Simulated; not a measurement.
# Dopants and impurities in MgF₂

Foreign atoms in MgF₂ (P4₂/mnm): N on an F site (N_F); Cl on an F site (Cl_F); Sb on an F site (Sb_F); C on an F site (C_F); Te on an F site (Te_F); Br on an F site (Br_F). All were run with PBEsol. Each line is the lowest formation energy of one defect, its slope the charge, its dots the transition levels. Chemical potentials are those of the pure elements.

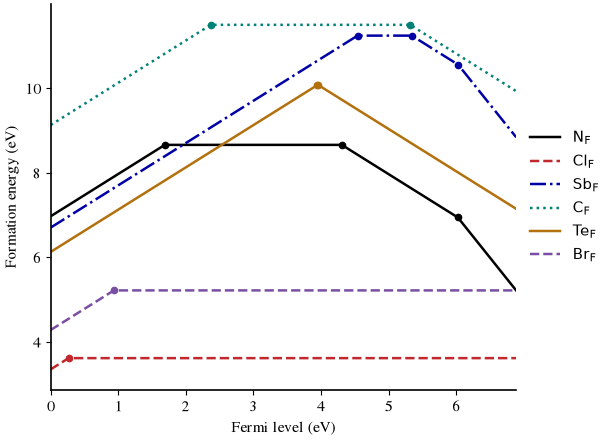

Br_F and Cl_F are donors with their level in the gap; Br_F has the shallowest, 5.95 eV below the conduction edge. N_F, Sb_F, C_F and Te_F can act either way, depending on the Fermi level.

```
defect  charge states  transition levels above the valence edge (eV)
   N_F       +1 to −2   +1/0 at 1.69, 0/−1 at 4.31 and −1/−2 at 6.02
  Cl_F        +1 to 0                                   +1/0 at 0.26
  Sb_F       +1 to −2   +1/0 at 4.54, 0/−1 at 5.34 and −1/−2 at 6.03
   C_F       +1 to −2                  +1/0 at 2.37 and 0/−1 at 5.32
  Te_F       +1 to −1                  +1/0 at 3.94 and 0/−1 at 3.96
  Br_F        +1 to 0                                   +1/0 at 0.94
```

Charged states carry finite-size corrections of up to 1.28 eV. The gap of 6.89 eV is that of PBEsol, which is as a rule too small; with a hybrid functional levels can move by an eV or more too. Compounds of the foreign elements can set lower chemical potentials, which raises each defect's energy by an amount of its own and leaves its levels alone; so compare slopes and levels rather than heights.

Values given without a source come from calculations.

Measured cost of this study's runs, whether or not they are used above, on shared hosts:

| run | level | formula | atoms | charge | k-mesh | cutoff | hardware | runs | wall time |
| --- | --- | --- | --- | --- | --- | --- | --- | --- | --- |
| relaxation of atoms | PBEsol | various | 18 to 72 | -2 to +1 | 1×1×1 to 2×2×1 | 420 eV | 4 threads of Arm Neoverse V1 | 10 | 2 s to 6.3 min each |
| relaxation of atoms | PBEsol, spin-polarised | various | 72 | -1 to +1 | 1×1×1 | 420 eV | 4 threads of Arm Neoverse V1 | 10 | 2.2 to 15 min each |
| SCF and bands | PBEsol | MgF2 | 6 | 0 | 6×6×9 | 420 eV | 4 threads of Arm Neoverse V1 | 8 | 3 to 3.3 s each |
| SCF, from a saved state | PBEsol | various | 72 | -2 to +1 | 2×2×2 | 420 eV | 4 threads of Arm Neoverse V1 | 13 | 76 s to 2.6 min each |
| SCF and fields at the nuclei, from a saved state | PBEsol, spin-polarised | various | 72 | -1 to +1 | 2×2×2 | 420 eV | 4 threads of Arm Neoverse V1 | 10 | 2.9 to 5.6 min each |
| SCF | PBEsol | MgF2 | 18 | 0 | 4×4×2 | 420 eV | 4 threads of Arm Neoverse V1 | 4 | 1.5 to 1.7 s each |
| place-levels (post-processing) | PBEsol | various | 72 | 0 | – | – | 4 threads of Arm Neoverse V1 | 4 | 0.39 to 0.65 s each |
| relaxation of atoms | PBEsol | Mg24SbF47; MgF2 | 18 to 72 | -2 to 0 | 1×1×1 to 2×2×1 | 420 eV | 4 threads of Intel Xeon Platinum 8175M at 2.50GHz (Skylake/Cascade Lake) | 3 | 2.5 s to 7.9 min each |
| relaxation of atoms | PBEsol, spin-polarised | Mg24SbF47 | 72 | -1 to +1 | 1×1×1 | 420 eV | 4 threads of Intel Xeon Platinum 8175M at 2.50GHz (Skylake/Cascade Lake) | 4 | 5.5 to 12 min each |
| SCF and bands | PBEsol | MgF2 | 6 | 0 | 6×6×9 | 420 eV | 4 threads of Intel Xeon Platinum 8175M at 2.50GHz (Skylake/Cascade Lake) | 2 | 3.1 to 3.8 s each |
| SCF, from a saved state | PBEsol | Mg24SbF47 | 72 | -2 to 0 | 2×2×2 | 420 eV | 4 threads of Intel Xeon Platinum 8175M at 2.50GHz (Skylake/Cascade Lake) | 6 | 61 s to 2.3 min each |
| SCF and fields at the nuclei, from a saved state | PBEsol, spin-polarised | Mg24SbF47 | 72 | -1 to +1 | 2×2×2 | 420 eV | 4 threads of Intel Xeon Platinum 8175M at 2.50GHz (Skylake/Cascade Lake) | 4 | 2 to 2.6 min each |
| SCF | PBEsol | MgF2 | 18 | 0 | 4×4×2 | 420 eV | 4 threads of Intel Xeon Platinum 8175M at 2.50GHz (Skylake/Cascade Lake) | 1 | 1.5 s |
| place-levels (post-processing) | PBEsol | Mg24SbF47 | 72 | 0 | – | – | 4 threads of Intel Xeon Platinum 8175M at 2.50GHz (Skylake/Cascade Lake) | 1 | 0.93 s |
| relaxation of atoms | PBEsol, spin-polarised | Mg24CF47 | 72 | -2 to +1 | 1×1×1 | 420 eV | 8 threads of Intel Xeon 6975P-C (Granite Rapids) | 5 | 40 s to 2.7 min each |
| relaxation of atoms | PBEsol | Mg24CF47; MgF2 | 18 to 72 | -1 to +1 | 1×1×1 to 2×2×1 | 420 eV | 8 threads of Intel Xeon 6975P-C (Granite Rapids) | 3 | 1.1 s to 2 min each |
| SCF and bands | PBEsol | MgF2 | 6 | 0 | 6×6×9 | 420 eV | 8 threads of Intel Xeon 6975P-C (Granite Rapids) | 2 | 1.4 to 1.5 s each |
| SCF and fields at the nuclei, from a saved state | PBEsol, spin-polarised | Mg24CF47 | 72 | -2 to +1 | 2×2×2 | 420 eV | 8 threads of Intel Xeon 6975P-C (Granite Rapids) | 5 | 44 to 67 s each |
| SCF, from a saved state | PBEsol, spin-polarised | Mg24CF47 | 72 | 0 | 2×2×2 | 420 eV | 8 threads of Intel Xeon 6975P-C (Granite Rapids) | 5 | 57 s to 2.6 min each |
| SCF, from a saved state | PBEsol | Mg24CF47 | 72 | -1 to +1 | 2×2×2 | 420 eV | 8 threads of Intel Xeon 6975P-C (Granite Rapids) | 2 | 20 to 25 s each |
| SCF | PBEsol | MgF2 | 18 | 0 | 4×4×2 | 420 eV | 8 threads of Intel Xeon 6975P-C (Granite Rapids) | 1 | 0.75 s |
| place-levels (post-processing) | PBEsol | Mg24CF47 | 72 | 0 | – | – | 8 threads of Intel Xeon 6975P-C (Granite Rapids) | 1 | 0.6 s |
| SCF, from a saved state | PBEsol, spin-polarised | Mg24TeF47 | 72 | 0 | 2×2×2 | 420 eV | 4 threads of Arm Neoverse V1 | 3 | 4 to 4.5 min each |

Each time is that of one step. Some steps read the files of earlier runs, which need not all be listed here.
